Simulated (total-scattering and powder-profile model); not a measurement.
# Reading crystallite size from peak widths: K₂MnO₄

K₂MnO₄ in the triclinic space group P1̄; a = 6.120 Å, b = 8.143 Å, c = 10.362 Å, α = 90.0°, β = 93.4° and γ = 90.0° (computed by DFT). The lines were simulated for Cu Kα₁ and Kα₂ radiation with everything equal but the crystallites: large ones, ones of 50 nm and 8 nm, and ones with a microstrain of 0.4 %. The left panel shows the shape that the simulation gives one line, without its neighbours; the right one shows the widths of all lines. All widths are those of the Kα₁ line alone; the Kα₂ line beside it widens the peak that is measured.

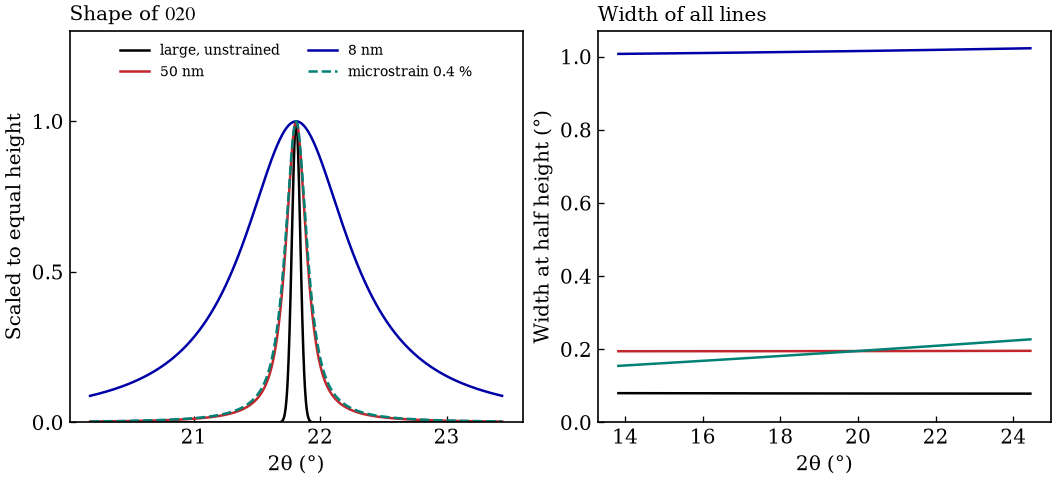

(020) at 21.8° is 0.079° wide for large, unstrained crystallites, which is the instrument's share, and 1.018° for crystallites of 8 nm. Scherrer's formula D = 0.9λ/(β cos θ), with the difference of 0.939° as β, gives 8.6 nm, close to the 8 nm put in. Microstrain, a spread of the lattice constants, broadens lines by 4ε tan θ and so acts most at high angles (0.155° to 0.227° wide over this range at 0.4 %), while the size broadens them by 1/cos θ, nearly evenly at low angles. That difference tells the two apart. The run says nothing on whether this crystal structure is the stable one.
